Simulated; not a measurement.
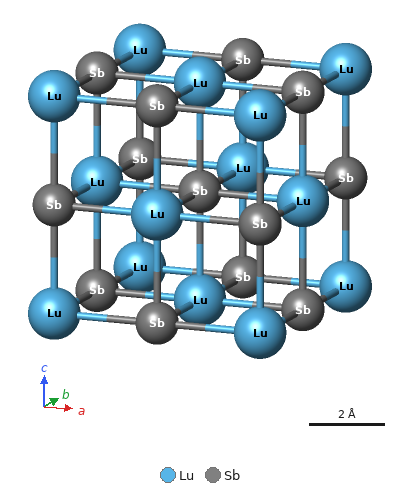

Fig. 1: The structure as given in the input (ball-and-stick view of the cell 4 times as large as that of the calculation, set on its symmetry axes, seen slightly off an axis).

## Run report: LuSb, single-point calculation

System: LuSb (2 atoms in the cell).
Method: DFT, PBEsol, paw_fr, spin-orbit coupling.

The structure derives from a Materials Project entry.

Input file:
```yaml
crystal:
  lattice:
    - [0.0, 2.99820106457, 2.99820106457]
    - [2.99820106457, 0.0, 2.99820106457]
    - [2.99820106457, 2.99820106457, 0.0]
  atoms:
    - { symbol: Lu, position: [0.0, 0.0, 0.0] }
    - { symbol: Sb, position: [0.5, 0.5, 0.5] }
kpoints:
  mp_grid: { grid: [12, 12, 12] }
scf:
  occupations: { method: tetrahedron }
hamiltonian:
  xc: pbesol
  pseudopotentials: { kind: paw_fr }
magnetization:
  noncollinear: true
  spin_orbit: true
output:
  forces: true
  stress: true
  eigenvalues: true
  eigenstates:
    nscf_kmesh: { grid: [12, 12, 12] }
    de_dk: true
    e_range: [-14, 14]
checkpoint:
  write: ck
  write_wavefunctions: false
```

Launched with:
```bash
dft run input.yaml --threads 1 --pin off --max-ram 3072MiB --backend cpu --events-out ev --progress --plain --runs-dir out
```

What the program printed:
```
Warning: output.forces, output.stress, relax.cell or npt_langevin: where a Kohn–Sham band that disperses or a degenerate level is filled in part under the method tetrahedron, the forces or the stress that this run publishes need not agree with its energy (scf.occupations.method in the input reference, under Limitations); prefer a smearing scheme for the forces or the stress
Engine: dft, x86_64-unknown-linux-gnu
Pseudopotentials: kind: paw_fr
Pseudopotential: Lu, paw_fr, valence charge 25, recommended cutoff 420 eV (normal), Lu.paw#standard-fr
Pseudopotential: Sb, paw_fr, valence charge 15, recommended cutoff 420 eV (normal), Sb.paw#standard-fr
Functional definition: PBEsol
  exchange = pbesol_x
  correlation = pbesol_c
non-collinear run that drives no moment, with spin-orbit: no starting moment large enough to seed its density (crystal.atoms[].spin), no starting occupations that ask for one, no magnetisation constraint and no magnetic field, so the semilocal B_xc is pinned to zero
Crystal: 2 atoms, lattice volume = 53.903 Å³
Basis set: ecut = 420 eV, 1067 PW (Γ), exchange–correlation on 60×60×60 points (8 copies of the dense FFT grid, shifted against one another)
Bands: 48, of which v1, the nominal top of the filled ones, is band 40 counted from 1 (39 counted from 0)
Symmetry: 48 space group operations + 48 with time reversal
Magnetic group: BNS 225.117 (UNI 1619), of the structure as read, at distance tolerance 3.8e-5 Å
k-points: 72 of 1728
Projection manifold: j_resolved (fully-relativistic pseudo-atomic orbitals)
Non-local potential: Lu, projectors of the file, l = 0: 3, l = 1: 4, l = 2: 4, l = 3: 6
Non-local potential: Sb, projectors of the file, l = 0: 2, l = 1: 4, l = 2: 4, l = 3: 4
PAW form: soft (Blöchl's): semilocal exchange-correlation on the pseudo side does not see the compensation charge
PAW frozen core: Lu, regenerated for the run's functional, and the local potential with it (the file was generated under x = pbe(κ = 0.804, μ = 0.2195149727645171), c = pbe(β = 0.06672455060314922))
PAW frozen core: Sb, regenerated for the run's functional, and the local potential with it (the file was generated under x = pbe(κ = 0.804, μ = 0.2195149727645171), c = pbe(β = 0.06672455060314922))
PAW one-centre angular grid: Lu, 590 points (default); XC on 64 Gauss nodes
PAW one-centre angular grid: Sb, 590 points (default); XC on 64 Gauss nodes
Initial density: superposition of atomic densities (chi_scale 0.1, normalization cell, long waves kept (reshape's long-wave potential 0.00 eV rms))
Initial wavefunctions: pseudopotential atomic-orbital guess
Functional: x = pbesol(κ = 0.804, μ = 0.12345679012345678), c = pbesol(β = 0.046)
SCF iter   1: F=—  HF=-21041.286953 eV  |F-HF|=—  |Δ(HF+E_count)|=         —  Δρ=4.73e-2  dr2=1.50e0  dr2_m=0.00e0 (ungated)  ethr=3.10e-3  |M|=0.00e0 ∫|m|=0.00e0 μB  |m|>n=0.0e0 m-floor=0.0e0 τ_xc=0.0e0  β_m=0.30  ⟨swp⟩=7.9  Hψ=9425  notcnv=0
preconditioner: auto → Kerker (q_TF=auto, 2.596 Å⁻¹)  [metal: no gap  n_scr=14 (ndim 8)  ℏωp=30.3 eV  f_vac=0.000]
spin=Noncollinear: Kerker preconditioning applied to the charge; magnetization (m_x, m_y, m_z) channels mix plain (no charge-response kernel on spin).
SCF iter   2: F=—  HF=-21040.974504 eV  |F-HF|=—  |Δ(HF+E_count)|=   3.12e-1  Δρ=3.12e-2  dr2=6.67e-1  dr2_m=0.00e0 (ungated)  ethr=3.10e-3  |M|=0.00e0 ∫|m|=0.00e0 μB  |m|>n=0.0e0 m-floor=0.0e0 τ_xc=0.0e0  β_m=0.51  ⟨swp⟩=3.5  Hψ=3566  notcnv=0  defer=164
SCF iter   3: F=—  HF=-21040.788178 eV  |F-HF|=—  |Δ(HF+E_count)|=   1.86e-1  Δρ=1.32e-2  dr2=9.77e-2  dr2_m=0.00e0 (ungated)  ethr=1.67e-3  |M|=0.00e0 ∫|m|=0.00e0 μB  |m|>n=0.0e0 m-floor=0.0e0 τ_xc=0.0e0  β_m=0.44  ⟨swp⟩=3.2  Hψ=3693  notcnv=0  defer=162
SCF iter   4: F=—  HF=-21040.748207 eV  |F-HF|=—  |Δ(HF+E_count)|=   4.00e-2  Δρ=5.22e-3  dr2=8.51e-3  dr2_m=0.00e0 (ungated)  ethr=2.44e-4  |M|=0.00e0 ∫|m|=0.00e0 μB  |m|>n=0.0e0 m-floor=0.0e0 τ_xc=0.0e0  β_m=0.72  ⟨swp⟩=4.5  Hψ=4850  notcnv=0  defer=162
SCF iter   5: F=—  HF=-21040.756205 eV  |F-HF|=—  |Δ(HF+E_count)|=   8.00e-3  Δρ=1.60e-3  dr2=1.11e-3  dr2_m=0.00e0 (ungated)  ethr=2.13e-5  |M|=0.00e0 ∫|m|=0.00e0 μB  |m|>n=0.0e0 m-floor=0.0e0 τ_xc=0.0e0  β_m=0.86  ⟨swp⟩=3.8  Hψ=4309  notcnv=0  defer=174
SCF iter   6: F=—  HF=-21040.755578 eV  |F-HF|=—  |Δ(HF+E_count)|=   6.26e-4  Δρ=4.93e-4  dr2=1.51e-4  dr2_m=0.00e0 (ungated)  ethr=2.76e-6  |M|=0.00e0 ∫|m|=0.00e0 μB  |m|>n=0.0e0 m-floor=0.0e0 τ_xc=0.0e0  β_m=0.93  ⟨swp⟩=3.2  Hψ=4472  notcnv=0  defer=174
SCF iter   7: F=—  HF=-21040.755591 eV  |F-HF|=—  |Δ(HF+E_count)|=   1.23e-5  Δρ=2.18e-4  dr2=2.24e-5  dr2_m=0.00e0 (ungated)  ethr=3.77e-7  |M|=0.00e0 ∫|m|=0.00e0 μB  |m|>n=0.0e0 m-floor=0.0e0 τ_xc=0.0e0  β_m=0.97  ⟨swp⟩=4.0  Hψ=4227  notcnv=0  defer=174
SCF iter   8: F=—  HF=-21040.755586 eV  |F-HF|=—  |Δ(HF+E_count)|=   4.70e-6  Δρ=5.28e-5  dr2=1.85e-6  dr2_m=0.00e0 (ungated)  ethr=5.59e-8  |M|=0.00e0 ∫|m|=0.00e0 μB  |m|>n=0.0e0 m-floor=0.0e0 τ_xc=0.0e0  β_m=0.98  ⟨swp⟩=3.8  Hψ=3557  notcnv=0  defer=174
SCF iter   9: F=—  HF=-21040.755589 eV  |F-HF|=—  |Δ(HF+E_count)|=   2.60e-6  Δρ=1.55e-5  dr2=1.48e-7  dr2_m=0.00e0 (ungated)  ethr=4.61e-9  |M|=0.00e0 ∫|m|=0.00e0 μB  |m|>n=0.0e0 m-floor=0.0e0 τ_xc=0.0e0  β_m=0.99  ⟨swp⟩=3.3  Hψ=4047  notcnv=0  defer=174
SCF iter  10: F=—  HF=-21040.755589 eV  |F-HF|=—  |Δ(HF+E_count)|=   5.92e-7  Δρ=3.26e-6  dr2=7.25e-9  dr2_m=0.00e0 (ungated)  ethr=3.69e-10  |M|=0.00e0 ∫|m|=0.00e0 μB  |m|>n=0.0e0 m-floor=0.0e0 τ_xc=0.0e0  β_m=1.00  ⟨swp⟩=3.4  Hψ=3504  notcnv=0  defer=174
SCF iter  11: F=—  HF=-21040.755589 eV  |F-HF|=—  |Δ(HF+E_count)|=   8.73e-9  Δρ=5.93e-7  dr2=1.36e-10  dr2_m=0.00e0 (ungated)  ethr=1.81e-11  |M|=0.00e0 ∫|m|=0.00e0 μB  |m|>n=0.0e0 m-floor=0.0e0 τ_xc=0.0e0  β_m=0.93  ⟨swp⟩=3.9  Hψ=3800  notcnv=0  defer=174
SCF iter  12: F=—  HF=-21040.755589 eV  |F-HF|=—  |Δ(HF+E_count)|=   9.77e-9  Δρ=1.25e-7  dr2=1.21e-11  dr2_m=0.00e0 (ungated)  ethr=1.00e-12  |M|=0.00e0 ∫|m|=0.00e0 μB  |m|>n=0.0e0 m-floor=0.0e0 τ_xc=0.0e0  β_m=0.96  ⟨swp⟩=2.6  Hψ=3454  notcnv=0  defer=174
SCF iter  13: F=-21040.755589 eV  HF=-21040.755589 eV  |F-HF|=0.00e0  |Δ(HF+E_count)|=   5.85e-9  Δρ=2.67e-8  dr2=3.60e-13  dr2_m=0.00e0 (ungated)  ethr=1.00e-12  |M|=0.00e0 ∫|m|=0.00e0 μB  |m|>n=0.0e0 m-floor=0.0e0 τ_xc=0.0e0  ⟨swp⟩=14.1  Hψ=12594  notcnv=0
SCF 1 converged in 13 iterations: F = -21040.755589 eV  dr2 = 3.60e-13
  greatest PAW one-centre occupation: 0.998 electrons in one spin orbital (limit 2), on the Lu atom at site 0 (counted from 0), in its partial waves of l = 0
```

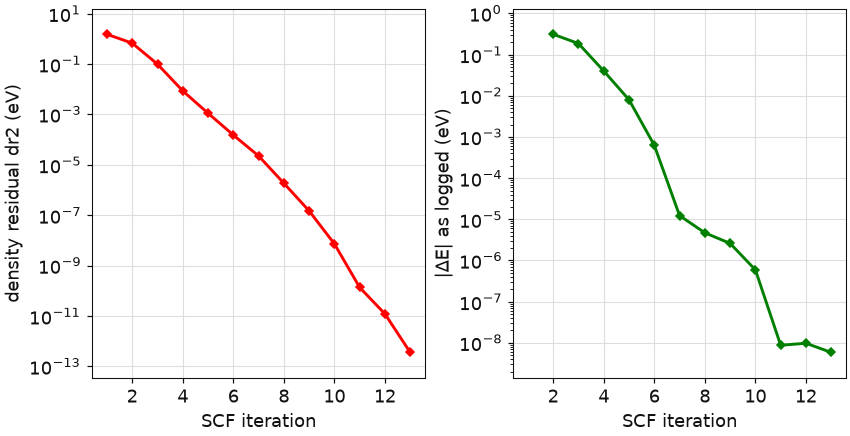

Fig. 2: Convergence of the self-consistent field: density residual dr2 and size of the energy change against the SCF iteration. The residual falls at every step.

```
NSCF: frozen V_eff on 72 k-points
SCF converged after 13 iterations
Stability not checked: this state was not tested for a lower state beside it, because cold or Methfessel-Paxton smearing, or corrected tetrahedra, fill the levels in a way that the test cannot read (fill_not_monotonic; see scf.lower_state_search)
Magnetization: |M| = 0.0000 μB,  M = (+0.0000, +0.0000, +0.0000) μB
Absolute magnetization: 0.0000 μB (∫|m|)
  site 0: m = (+0.0000, +0.0000, +0.0000) μB, |m| = 0.0000 μB  (R = 1.24 Å)
  site 1: m = (+0.0000, +0.0000, +0.0000) μB, |m| = 0.0000 μB  (R = 1.24 Å)
Free energy (F): -21040.755589 eV
Harris-Foulkes:  -21040.755589 eV  (|F-HF|=0.00e0)
Internal energy: -21040.755589 eV  (E = F + TS)
E sigma→0 (E₀):  -21040.755589 eV
Fermi energy:    12.883228 eV
--- Per-component energies (eV) ---
  E_band       = -147.581733
  E_kinetic    = 629.568773
  E_local      = -8433.759915  (includes V_loc(G=0)·N_el)
  E_nonlocal   = 946.959932
  E_hartree    = 3607.027126
  E_xc         = -355.295323
  E_vxc        = -355.946174  (∫ρ·V_xc dr)
  E_paw        = -11776.214413  (= ΣΔE_a)
  E_vpaw       = -148.458607  (= ΣTr[D̂ρ^β])
  E_aug_tail   = 0.000026  (compensation charges beyond the density's cutoff)
  E_ewald      = -5660.573967
  E_core_change = 1.532171  (= ΣΔE_core)
  E_smearing   = -0.000000  (= −TS)
  E_closure    = 0.000000  (closes the sum)
  Σ components = -21040.755589   (vs F -21040.755589, Δ=0.00e0)
--- Forces (eV/Å), atoms counted from 1 ---
  atom   1  Lu     0.00000000    -0.00000000     0.00000000
  atom   2  Sb     0.00000000    -0.00000000    -0.00000000
  max |Σ_I F_I| component: 2.17e-28 eV/Å
--- Stress (GPa, compression-positive) ---
       -0.219620       0.000000      -0.000000
       -0.000000      -0.219620       0.000000
        0.000000       0.000000      -0.219620
  P = ⅓ Tr σ = -0.2196 GPa (-2.196 kbar)
--- Band table (eV; the first three rows and the last of 72) ---
  k-point 0: bands = ["-43.4836", "-43.4836", "-19.2021", "-19.2021", "-15.9194", "-15.9194", "-15.9194", "-15.9194", "-14.6876", "-14.6876", "-14.6876", "-14.6876", "-14.6634", "-14.6634", "-12.3239", "-12.3239", "-12.3239", "-12.3239", "2.2563", "2.2563", "6.8809", "6.8809", "6.8809", "6.8809", "6.8926", "6.8926", "8.3589", "8.3589", "8.4099", "8.4099", "8.4099", "8.4099", "8.4105", "8.4105", "13.1141", "13.1141", "13.9546", "13.9546", "13.9546", "13.9546", "14.0873", "14.0873", "14.0873", "14.0873", "14.1441", "14.1441", "14.8498", "14.8498"]
  k-point 1: bands = ["-43.4835", "-43.4835", "-19.2035", "-19.2035", "-15.9199", "-15.9199", "-15.9192", "-15.9192", "-14.6883", "-14.6883", "-14.6872", "-14.6872", "-14.6632", "-14.6632", "-12.3278", "-12.3278", "-12.3220", "-12.3220", "2.3427", "2.3427", "6.8812", "6.8812", "6.8817", "6.8817", "6.8926", "6.8926", "8.3601", "8.3601", "8.4091", "8.4091", "8.4098", "8.4098", "8.4108", "8.4108", "12.5280", "12.5280", "13.1379", "13.1379", "13.3106", "13.3106", "14.1698", "14.1698", "14.2407", "14.2407", "14.5250", "14.5250", "15.4071", "15.4071"]
  k-point 2: bands = ["-43.4832", "-43.4832", "-19.2072", "-19.2072", "-15.9214", "-15.9214", "-15.9189", "-15.9189", "-14.6904", "-14.6904", "-14.6861", "-14.6861", "-14.6628", "-14.6628", "-12.3384", "-12.3384", "-12.3167", "-12.3167", "2.5941", "2.5941", "6.8821", "6.8821", "6.8839", "6.8839", "6.8924", "6.8924", "8.3627", "8.3627", "8.4071", "8.4071", "8.4099", "8.4099", "8.4120", "8.4120", "11.3745", "11.3745", "12.2928", "12.2928", "12.5437", "12.5437", "14.4214", "14.4214", "14.5059", "14.5059", "14.6802", "14.6802", "16.4252", "16.4252"]
  k-point 71: bands = ["-43.4817", "-43.4817", "-19.2220", "-19.2220", "-15.9205", "-15.9205", "-15.9155", "-15.9155", "-14.6880", "-14.6880", "-14.6840", "-14.6840", "-14.6586", "-14.6586", "-12.3822", "-12.3822", "-12.3516", "-12.3516", "4.1060", "4.1060", "6.8869", "6.8869", "6.8931", "6.8931", "6.8982", "6.8982", "8.3858", "8.3858", "8.4113", "8.4113", "8.4149", "8.4149", "8.4206", "8.4206", "9.8934", "9.8934", "9.9780", "9.9780", "10.2268", "10.2268", "15.1826", "15.1826", "15.4795", "15.4795", "15.4951", "15.4951", "16.9591", "16.9591"]
--- Fermi surface from the table of eigenstates, both spin states counted (twice the sheets' area in a run without spin) ---
  How far the three rows differ hints at the mesh's error and does not bound it.
  reading                E - E_F (eV)   area (Å⁻²)  resistivity times mean free path along x, y, z (Ω·m²), under one mean free path over the surface
  by tetrahedra                0.0000        6.125  4.9909e-15  4.9909e-15  4.9909e-15
  by the states' slopes       -0.0357        6.855  4.4600e-15  4.4600e-15  4.4600e-15
  on every second point        0.0489        3.293  9.2850e-15  9.2850e-15  9.2850e-15
```

Results in brief:

```csv
quantity,value
outcome,converged
space group (tolerance 0.01 Å),Fm-3m (225)
electrons treated,40
free energy,−21040.7556 eV
Fermi energy,12.883 eV
net moment of the cell,0.00 μB
integrated absolute moment,0.00 μB
pressure,−0.22 GPa
largest force (length of the vector),under 0.001 eV/Å
hardware,"1 thread of Intel Xeon (Granite Rapids), 64 GiB of memory available, shared host"
wall time,42 s
peak memory,0.72 GiB
```

Notes:

Settings chosen away from the usual ones: scf.occupations.width = null, scf.occupations.method = "tetrahedron". Warnings of the run: forces and stress from tetrahedron occupations may miss the slope of the energy.
